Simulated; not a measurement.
# Se on the As site in AlAs: how the atoms around it move

Se on the As site in AlAs, a crystal with space group F4̄3m: charge state −1, in a supercell of 54 atoms. The atoms were relaxed with r²SCAN.

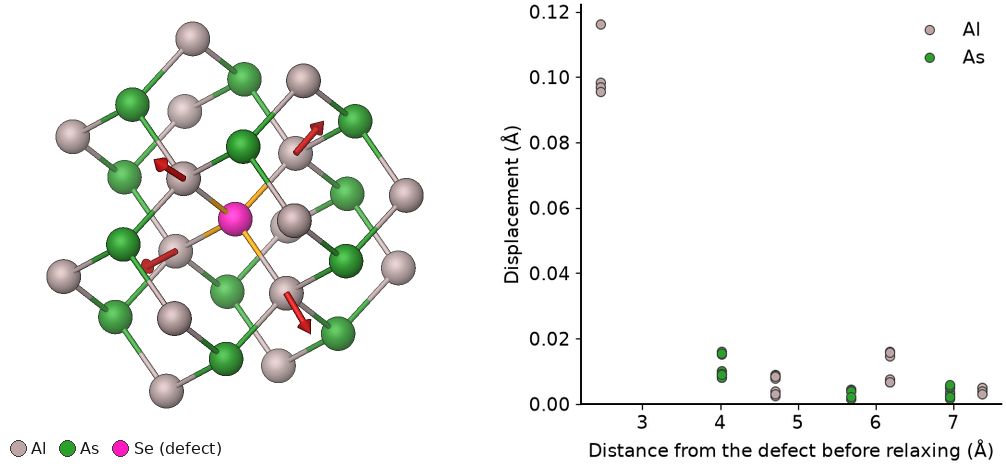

Left: the surroundings of the defect before relaxing, with arrows 13 times as long as the displacements. Right: how far each other atom moves.

The nearest neighbours of the Se atom are four Al. Their distance from it grows from 2.46 to 2.56 Å on average. The largest displacement of another atom is 0.12 Å; beyond 6.0 Å, half the shortest distance between a defect and its periodic image, no atom moves by more than 0.02 Å.

Measured cost: 7.9 min on 4 threads of Intel Xeon Platinum 8259CL at 2.50GHz (Skylake/Cascade Lake), shared host (relaxation of atoms, r2SCAN, Al27As26Se, 54 atoms, charge -1, k-mesh 2×2×2, cutoff 500 eV).
